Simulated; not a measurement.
# SiGeH₆ (singlet): trial inputs and their diagnosis at distance Ge1–H5 along a hydrogen transfer = 2.156 Å

2 inputs are run for SiGeH₆ (singlet) as typed; the log has to tell whether the result can be used and what must change.

Computed with an electronic-structure code, Gaussian basis. Level: the settings change from run to run.

## 1. The system

The geometry derives from fragments relaxed apart (PBE0/def2-TZVP) and kept rigid, so it is no stationary point. A hydrogen atom is moved between rigid fragments. No spin-orbit coupling is included. The filled d shell of Ge counts as core when cores are frozen.

8 atoms, charge 0, spin multiplicity 1.

Atoms are counted from 1 here; the program's logs count them from 0.

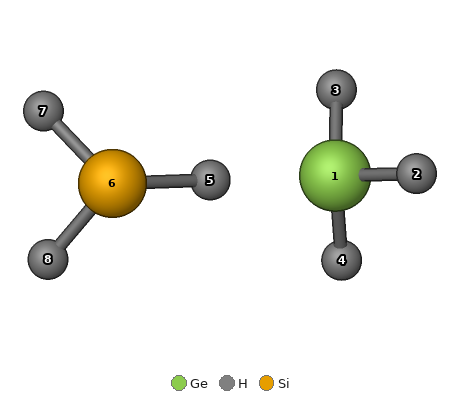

The structure; germanium green, hydrogen grey, silicon amber; atoms are numbered from 1 in the order of the file.

## 2. Attempt 1

in.yaml

```yaml
crystal:
  periodic: [false, false, false]
  atoms:
    - {symbol: Ge, position_ang: [-1.101123, 0.016507, 0.000000]}
    - {symbol: H, position_ang: [-1.612573, 1.463106, 0.000001]}
    - {symbol: H, position_ang: [-1.612573, -0.706793, 1.252791]}
    - {symbol: H, position_ang: [-1.612573, -0.706793, -1.252792]}
    - {symbol: H, position_ang: [1.054877, 0.016507, 0.000000]}
    - {symbol: Si, position_ang: [2.742877, 0.016507, 0.000000]}
    - {symbol: H, position_ang: [3.355057, -0.857778, 1.090012]}
    - {symbol: H, position_ang: [3.355057, -0.857777, -1.090013]}
basis:
  gaussian: {orbitals: STO-3G, fitting: {mean_field: def2-universal-jkfit}}
correlation: {active_space: {ras: {orbitals: [7, 0, 7], electrons: 34, max_holes: 2, max_particles: 2}, fixed_orbitals: true}}
output: {forces: true}
```

Launch:

```sh
$ dft run in.yaml --threads 1 --pin off --events-out ev --progress --plain --max-ram 2393MiB
```

What it wrote:

```text
Functional definition: HF
  name "HF"
  cite "Fock, Z. Phys. 61, 126 (1930) doi:10.1007/BF01340294"
  parent pbe
  exchange = exact_x
  correlation = 0
502 factors; integrals over basis functions are off by at most 1.6e-2 eV
mean field evaluation 1: about -63691.6617 eV, gradient 8.7e0 eV
mean field evaluation 2: about -63692.0956 eV, gradient 2.4e0 eV
mean field evaluation 4: about -63692.1403 eV, gradient 2.1e-1 eV
mean field -63692.14073573 eV, -2340.6429999544 hartree, gradient 2.1e-6 eV, S^2 0.000000; 0 other end points of the search recorded, 0 dependent functions left out
reference -63692.14073573 eV, -2340.6429999544 hartree; 26, 26 occupied and 7, 7 virtual orbitals, 502 factors
Error: 34 electrons in 14 orbitals form no window around the highest filled level of the reference
```

Wall time 0.18 s (1 thread of Intel Xeon Platinum 8375C at 2.90GHz, shared host).

What is wrong: The run stopped with an error. The electron count of the restricted space is wrong. Fix: count the correlated electrons again.

## 3. Attempt 2

in.yaml

```yaml
crystal:
  periodic: [false, false, false]
  atoms:
    - {symbol: Ge, position_ang: [-1.101123, 0.016507, 0.000000]}
    - {symbol: H, position_ang: [-1.612573, 1.463106, 0.000001]}
    - {symbol: H, position_ang: [-1.612573, -0.706793, 1.252791]}
    - {symbol: H, position_ang: [-1.612573, -0.706793, -1.252792]}
    - {symbol: H, position_ang: [1.054877, 0.016507, 0.000000]}
    - {symbol: Si, position_ang: [2.742877, 0.016507, 0.000000]}
    - {symbol: H, position_ang: [3.355057, -0.857778, 1.090012]}
    - {symbol: H, position_ang: [3.355057, -0.857777, -1.090013]}
basis:
  gaussian: {orbitals: 6-31G, fitting: {mean_field: def2-universal-jkfit}}
magnetization: {spin_polarized: true, initial_magnetization: 1}
hamiltonian: {xc: hf}
accuracy: high
scf: {lower_state_search: off}
output: {forces: true, orbitals: {seedname: orbitals}}
```

Same command.

What it wrote:

```text
Error: a molecule whose nuclei and cores have a total charge of 52 cannot have a net charge of 0 together with 1 unpaired electrons
```

Run time: 0.03 s. Hardware: 1 thread of Intel Xeon Platinum 8375C at 2.90GHz, shared host.

Diagnosis: The run was refused. The number of unpaired electrons doesn't fit the electron count. To mend it, make charge and initial_magnetization agree.

## 4. How the runs ended

```
attempt        level                ended                                                            cause    time
      1  CISD/STO-3G  stopped by an error              the electron count of the restricted space is wrong  0.18 s
      2     HF/6-31G              refused  the number of unpaired electrons doesn't fit the electron count  0.03 s
```

1 stopped by an error, 1 refused.
